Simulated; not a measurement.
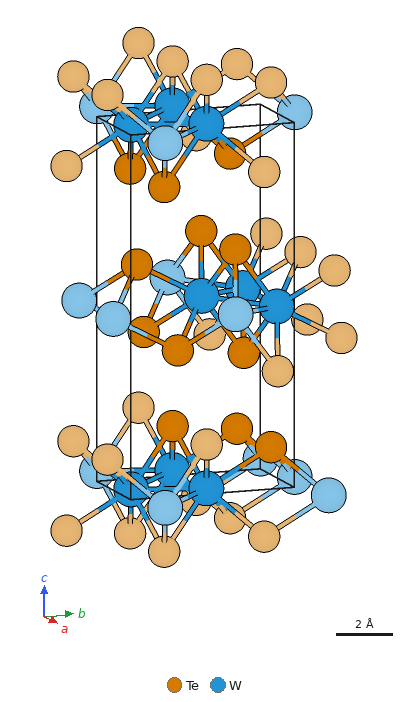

Figure 1. The structure as given in the input (ball-and-stick view of the cell of the calculation, seen slightly off an axis; neighbours outside the cell are drawn fainter).

**Run report: WTe₂, band-structure calculation**

WTe₂ (12 atoms in the cell), computed with DFT PBE+D3(BJ), scalar-relativistic, plane waves, PAW, no spin polarisation.

The structure derives from an entry of the Crystallography Open Database.

Input file
```yaml
crystal:
  lattice:
    - [3.4737474185, 0.0, 0.0]
    - [0.0, 6.2550238289, 0.0]
    - [0.0, 0.0, 13.3349903413]
  atoms:
    - { symbol: Te, position: [0.5, 0.7118195504, 0.8996618142] }
    - { symbol: Te, position: [0.0, 0.2881804496, 0.3996618142] }
    - { symbol: Te, position: [0.0, 0.6396653007, 0.664335008] }
    - { symbol: Te, position: [0.5, 0.3603346993, 0.164335008] }
    - { symbol: Te, position: [0.5, 0.1422004541, 0.6148560869] }
    - { symbol: Te, position: [0.0, 0.8577995459, 0.1148560869] }
    - { symbol: Te, position: [0.0, 0.2045768809, 0.8505328476] }
    - { symbol: Te, position: [0.5, 0.7954231191, 0.3505328476] }
    - { symbol: W, position: [0.0, 0.4626235898, 0.0154148679] }
    - { symbol: W, position: [0.5, 0.5373764102, 0.5154148679] }
    - { symbol: W, position: [0.5, 0.1066103689, -0.0006006246] }
    - { symbol: W, position: [0.0, 0.8933896311, 0.4993993754] }
basis:
  ecutwfc: 420
kpoints:
  mp_grid: { grid: [10, 6, 4] }
  band_path:
    path:
      - [[0.0, 0.0, 0.0], [0.5, 0.0, 0.0], [0.5, 0.5, 0.0], [0.0, 0.5, 0.0], [0.0, 0.0, 0.0], [0.0, 0.0, 0.5], [0.5, 0.0, 0.5], [0.5, 0.5, 0.5], [0.0, 0.5, 0.5], [0.0, 0.0, 0.5]]
      - [[0.5, 0.0, 0.0], [0.5, 0.0, 0.5]]
      - [[0.0, 0.5, 0.0], [0.0, 0.5, 0.5]]
      - [[0.5, 0.5, 0.0], [0.5, 0.5, 0.5]]
    npoints: 12
hamiltonian:
  xc: pbe
  dispersion: d3bj
scf:
  occupations: { method: fermi_dirac, width: 0.1 }
  n_extra_bands: 6
output:
  forces: true
  stress: true
  eigenvalues: true
```

Hardware: 8 threads of Arm Neoverse V2, 24 GiB of memory available, shared host.

Launched with:
```bash
dft run input.yaml --threads 8 --pin off --max-ram 22528MiB --backend cpu --events-out ev --progress --plain --runs-dir out
```

Log
```
scf.n_extra_bands = 6 over 92 filled bands (N_el = 184.0): the run solves 98 bands
Engine: dft, aarch64-unknown-linux-gnu
Pseudopotentials: kind: paw
Pseudopotential: Te, paw, valence charge 16, recommended cutoff 420 eV (normal), Te.paw
Pseudopotential: W, paw, valence charge 14, recommended cutoff 420 eV (normal), W.paw
Functional definition: PBE
  parameter kappa = 0.804
  parameter beta = 0.06672455060314922
  exchange = pbe_x(kappa = kappa, mu = beta*pi^2/3)
  correlation = pbe_c(beta = beta)
Crystal: 12 atoms, lattice volume = 289.748 Å³
Basis set: ecut = 420 eV, 5651 PW (Γ), exchange–correlation on 48×90×180 points (8 copies of the dense FFT grid, shifted against one another)
Bands: 98, of which v1, the nominal top of the filled ones, is band 92 counted from 1 (91 counted from 0)
Symmetry: 4 space group operations
Space group: Pmn21 (ITA 31), of the structure as read, at distance tolerance 6.6e-5 Å
k-points: 72 of 240 (time reversal used)
Non-local potential: Te, projectors of the file, l = 0: 2, l = 1: 2, l = 2: 2, l = 3: 2
Non-local potential: W, projectors of the file, l = 0: 3, l = 1: 2, l = 2: 2, l = 3: 1
PAW form: soft (Blöchl's): semilocal exchange-correlation on the pseudo side does not see the compensation charge
PAW one-centre angular grid: Te, 590 points (default); XC on 64 Gauss nodes
PAW one-centre angular grid: W, 590 points (default); XC on 64 Gauss nodes
Initial density: superposition of atomic densities (neutral atoms: chi_scale 0, normalization atom), corrected by the library's trained network
Initial wavefunctions: pseudopotential atomic-orbital guess
Functional: x = pbe(κ = 0.804, μ = 0.2195149727645171), c = pbe(β = 0.06672455060314922)
SCF iter   1: F=—  HF=-97386.192628 eV  |F-HF|=—  |Δ(HF+E_count)|=         —  Δρ=3.83e-3  dr2=1.68e-2  ethr=1.77e-3  ⟨swp⟩=5.8  Hψ=31484  notcnv=0
preconditioner: auto → Kerker (q_TF=auto, 2.529 Å⁻¹)  [metal: Δε(μ)=0.025 eV  Ē_g=6.209 eV  σ=0.100 eV  W_gap=0.06  n_scr=84 (ndim 8)  ℏωp=18.5 eV  f_vac=0.008  D(μ)=3.14/eV (n_scr^D=14)]
SCF iter   2: F=—  HF=-97386.201055 eV  |F-HF|=—  |Δ(HF+E_count)|=   8.43e-3  Δρ=2.27e-3  dr2=6.10e-3  ethr=9.13e-6  ⟨swp⟩=2.0  Hψ=15237  notcnv=0
SCF iter   3: F=—  HF=-97386.206110 eV  |F-HF|=—  |Δ(HF+E_count)|=   5.06e-3  Δρ=2.31e-4  dr2=2.58e-4  ethr=3.31e-6  ⟨swp⟩=2.0  Hψ=9655  notcnv=0
SCF iter   4: F=—  HF=-97386.206136 eV  |F-HF|=—  |Δ(HF+E_count)|=   2.66e-5  Δρ=1.20e-4  dr2=7.26e-5  ethr=1.40e-7  ⟨swp⟩=2.0  Hψ=9182  notcnv=0
SCF iter   5: F=—  HF=-97386.206019 eV  |F-HF|=—  |Δ(HF+E_count)|=   1.18e-4  Δρ=5.05e-5  dr2=1.73e-5  ethr=3.95e-8  ⟨swp⟩=2.0  Hψ=9117  notcnv=0
SCF iter   6: F=—  HF=-97386.206019 eV  |F-HF|=—  |Δ(HF+E_count)|=   6.20e-7  Δρ=1.77e-5  dr2=2.02e-6  ethr=9.40e-9  ⟨swp⟩=2.0  Hψ=9087  notcnv=0
SCF iter   7: F=—  HF=-97386.206019 eV  |F-HF|=—  |Δ(HF+E_count)|=   8.98e-8  Δρ=8.04e-6  dr2=8.06e-7  ethr=1.10e-9  ⟨swp⟩=2.0  Hψ=9641  notcnv=0
SCF iter   8: F=-97386.206019 eV  HF=-97386.206019 eV  |F-HF|=3.48e-8  |Δ(HF+E_count)|=   2.70e-8  Δρ=2.89e-6  dr2=5.76e-8  ethr=5.43e-11  ⟨swp⟩=4.0  Hψ=29364  notcnv=0
SCF 1 converged in 8 iterations: F = -97386.206019 eV  dr2 = 5.76e-8
  greatest PAW one-centre occupation: 0.999 electrons in one spin orbital (limit 2), on the W atom at site 9 (counted from 0), in its partial waves of l = 0
```

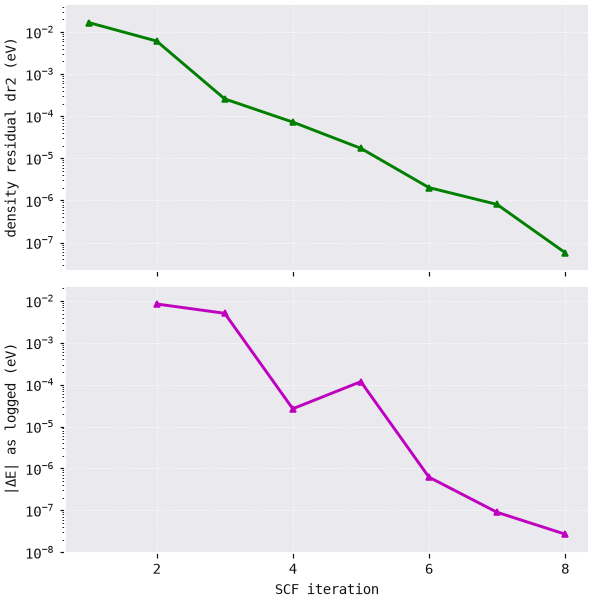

Figure 2. Convergence of the self-consistent field: density residual dr2 and size of the energy change against the SCF iteration. The residual falls at every step.

```
NSCF: frozen V_eff on 148 k-points
SCF converged after 8 iterations
Free energy (F): -97386.206019 eV
Harris-Foulkes:  -97386.206019 eV  (|F-HF|=3.48e-8)
Internal energy: -97386.096299 eV  (E = F + TS)
E sigma→0 (E₀):  -97386.151159 eV
Entropy (-TS):   -0.109721 eV (-9.143 meV/atom)
Fermi energy:    13.911416 eV
--- Per-component energies (eV) ---
  E_band       = -2294.196208
  E_kinetic    = 3259.864099
  E_local      = -13001.070654  (includes V_loc(G=0)·N_el)
  E_nonlocal   = -2474.081662
  E_hartree    = 7631.536459
  E_xc         = -2067.394016
  E_vxc        = -1795.972098  (∫ρ·V_xc dr)
  E_paw        = -71553.092478  (= ΣΔE_a)
  E_vpaw       = -3545.999002  (= ΣTr[D̂ρ^β])
  E_aug_tail   = -0.001688  (compensation charges beyond the density's cutoff)
  E_ewald      = -19175.225302
  E_disp       = -6.631058  (pairwise vdW)
  E_smearing   = -0.109721  (= −TS)
  E_closure    = 0.000000  (closes the sum)
  Σ components = -97386.206019   (vs F -97386.206019, Δ=0.00e0)
--- Forces (eV/Å), atoms counted from 1 ---
  atom   1  Te     0.00000000    -0.00050867     0.00044105
  atom   2  Te     0.00000000     0.00050867     0.00044105
  atom   3  Te     0.00000000     0.00033138     0.00069369
  atom   4  Te     0.00000000    -0.00033138     0.00069369
  atom   5  Te     0.00000000    -0.00051227    -0.00034592
  atom   6  Te     0.00000000     0.00051227    -0.00034592
  atom   7  Te    -0.00000000     0.00028220    -0.00061378
  atom   8  Te     0.00000000    -0.00028220    -0.00061378
  atom   9  W      0.00000000     0.00088931    -0.00085684
  atom  10  W      0.00000000    -0.00088931    -0.00085684
  atom  11  W      0.00000000    -0.00104701     0.00065280
  atom  12  W      0.00000000     0.00104701     0.00065280
  max |Σ_I F_I| component: 5.80e-5 eV/Å
--- Stress (GPa, compression-positive) ---
        1.203861       0.000000       0.000000
        0.000000       1.203635       0.000000
        0.000000       0.000000       1.201363
  P = ⅓ Tr σ = 1.2030 GPa (12.030 kbar)
--- Band table (eV; the first three rows and the last of 72) ---
  k-point 0: bands = ["-60.2743", "-60.2743", "-60.2353", "-60.2353", "-24.7066", "-24.7066", "-24.6667", "-24.6666", "-24.6145", "-24.6145", "-24.5185", "-24.5184", "-24.4653", "-24.4652", "-24.2936", "-24.2936", "-23.3064", "-23.3054", "-23.2904", "-23.2896", "-23.2877", "-23.2875", "-23.2788", "-23.2777", "-23.2739", "-23.2738", "-23.2604", "-23.2580", "-23.2575", "-23.2574", "-23.2545", "-23.2539", "-23.2403", "-23.2400", "-23.2320", "-23.2290", "-23.1774", "-23.1773", "-23.1648", "-23.1647", "-23.1589", "-23.1581", "-23.1452", "-23.1448", "-23.1300", "-23.1298", "-23.1163", "-23.1162", "-23.0898", "-23.0896", "-23.0865", "-23.0862", "-23.0767", "-23.0766", "-23.0743", "-23.0741", "0.0733", "0.5363", "1.1142", "1.9089", "2.2050", "2.4224", "2.5369", "2.7971", "7.0783", "7.2781", "7.6768", "8.2668", "8.8117", "8.8369", "9.2252", "9.3452", "9.7716", "10.9727", "10.9998", "11.1525", "11.1662", "11.2008", "11.5008", "11.5894", "11.9257", "11.9472", "12.3074", "12.5689", "12.7948", "12.9033", "13.2385", "13.4265", "13.5118", "13.6566", "13.8357", "14.0821", "14.6828", "14.7017", "14.8067", "15.0665", "15.0978", "15.7664"]
  k-point 1: bands = ["-60.2743", "-60.2743", "-60.2353", "-60.2353", "-24.7066", "-24.7066", "-24.6667", "-24.6666", "-24.6145", "-24.6145", "-24.5185", "-24.5184", "-24.4653", "-24.4653", "-24.2936", "-24.2936", "-23.3063", "-23.3056", "-23.2903", "-23.2897", "-23.2877", "-23.2875", "-23.2786", "-23.2779", "-23.2739", "-23.2738", "-23.2599", "-23.2579", "-23.2579", "-23.2575", "-23.2545", "-23.2541", "-23.2403", "-23.2400", "-23.2316", "-23.2294", "-23.1774", "-23.1773", "-23.1648", "-23.1647", "-23.1588", "-23.1582", "-23.1451", "-23.1448", "-23.1300", "-23.1298", "-23.1163", "-23.1162", "-23.0898", "-23.0897", "-23.0864", "-23.0862", "-23.0767", "-23.0766", "-23.0743", "-23.0742", "0.1163", "0.4183", "1.2798", "1.8258", "2.2087", "2.3063", "2.6470", "2.7848", "7.2131", "7.3505", "7.5862", "8.2776", "8.4080", "8.7313", "9.3178", "9.5078", "10.0615", "11.0208", "11.0786", "11.1322", "11.1370", "11.1598", "11.1948", "11.7090", "11.9038", "11.9551", "12.3252", "12.5106", "12.8524", "12.9632", "13.2032", "13.2268", "13.6658", "13.7221", "13.7866", "14.0575", "14.7039", "14.7119", "14.8493", "15.0552", "15.1478", "15.7734"]
  k-point 2: bands = ["-60.2743", "-60.2743", "-60.2353", "-60.2353", "-24.7066", "-24.7066", "-24.6666", "-24.6666", "-24.6145", "-24.6145", "-24.5185", "-24.5185", "-24.4653", "-24.4653", "-24.2936", "-24.2936", "-23.3059", "-23.3059", "-23.2900", "-23.2900", "-23.2876", "-23.2876", "-23.2783", "-23.2783", "-23.2739", "-23.2739", "-23.2589", "-23.2589", "-23.2577", "-23.2577", "-23.2544", "-23.2544", "-23.2401", "-23.2401", "-23.2305", "-23.2305", "-23.1773", "-23.1773", "-23.1648", "-23.1648", "-23.1585", "-23.1585", "-23.1450", "-23.1450", "-23.1299", "-23.1299", "-23.1163", "-23.1163", "-23.0897", "-23.0897", "-23.0863", "-23.0863", "-23.0766", "-23.0766", "-23.0742", "-23.0742", "0.2399", "0.2399", "1.5799", "1.5799", "2.2298", "2.2298", "2.7404", "2.7404", "7.4142", "7.4142", "7.7150", "7.7150", "8.5450", "8.5450", "9.4544", "9.4544", "10.6309", "10.6309", "11.0753", "11.0753", "11.1776", "11.1776", "11.3831", "11.3831", "11.9771", "11.9771", "12.3970", "12.3970", "13.0126", "13.0126", "13.0956", "13.0956", "13.7065", "13.7065", "13.9408", "13.9408", "14.7146", "14.7146", "14.9522", "14.9522", "15.4261", "15.4261"]
  k-point 71: bands = ["-60.2534", "-60.2534", "-60.2516", "-60.2516", "-24.7688", "-24.7688", "-24.7611", "-24.7611", "-24.5917", "-24.5917", "-24.5830", "-24.5830", "-24.3648", "-24.3648", "-24.3635", "-24.3635", "-23.2921", "-23.2921", "-23.2866", "-23.2866", "-23.2799", "-23.2799", "-23.2781", "-23.2781", "-23.2681", "-23.2681", "-23.2631", "-23.2631", "-23.2515", "-23.2515", "-23.2430", "-23.2430", "-23.2357", "-23.2357", "-23.2325", "-23.2325", "-23.1556", "-23.1556", "-23.1540", "-23.1540", "-23.1430", "-23.1430", "-23.1415", "-23.1415", "-23.1331", "-23.1331", "-23.1250", "-23.1250", "-23.0863", "-23.0863", "-23.0828", "-23.0828", "-23.0779", "-23.0779", "-23.0755", "-23.0755", "2.4495", "2.4495", "2.5807", "2.5807", "2.9121", "2.9121", "2.9449", "2.9449", "7.2725", "7.2725", "7.3319", "7.3319", "8.4939", "8.4939", "8.5862", "8.5862", "9.8223", "9.8223", "10.0635", "10.0635", "10.9433", "10.9433", "10.9741", "10.9741", "11.3522", "11.3522", "11.4168", "11.4168", "11.7791", "11.7791", "11.9555", "11.9555", "12.6064", "12.6064", "12.6919", "12.6919", "15.0790", "15.0790", "15.2508", "15.2508", "15.6574", "15.6574"]
```

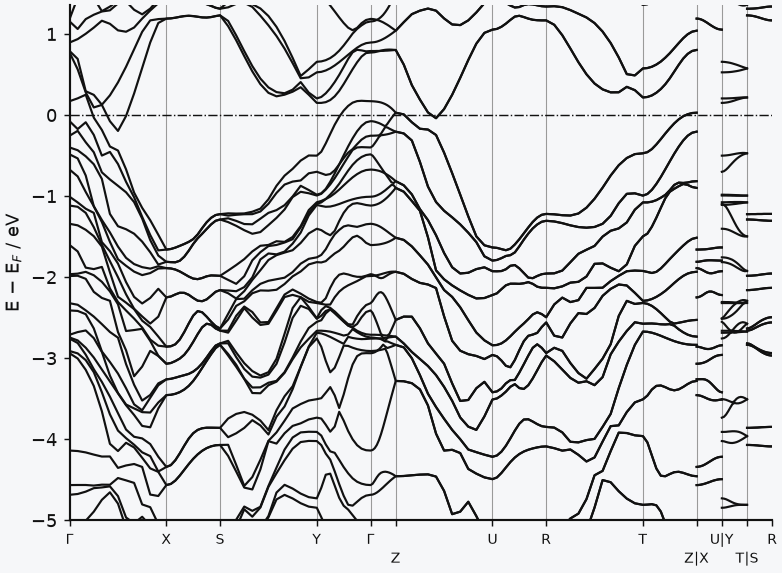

Figure 3. Band structure along Γ–X–S–Y–Γ–Z–U–R–T–Z|X–U|Y–T|S–R, with energies from the Fermi level. Bands cross the Fermi level: a metal at this level of theory.

Summary

- outcome: converged
- space group (tolerance 0.01 Å): Pmn2₁ (31)
- electrons treated: 184
- free energy: −97386.2060 eV
- Fermi energy: 13.911 eV
- gap on the k-point mesh: none (metallic)
- pressure: 1.20 GPa
- largest force (length of the vector): 0.001 eV/Å
- wall time: 62 s (CPU time 8.2 min)
- peak memory: 2.7 GiB

Remarks

Results for this metal are sensitive to the k-point mesh. Spin–orbit coupling is left out, which matters for W.
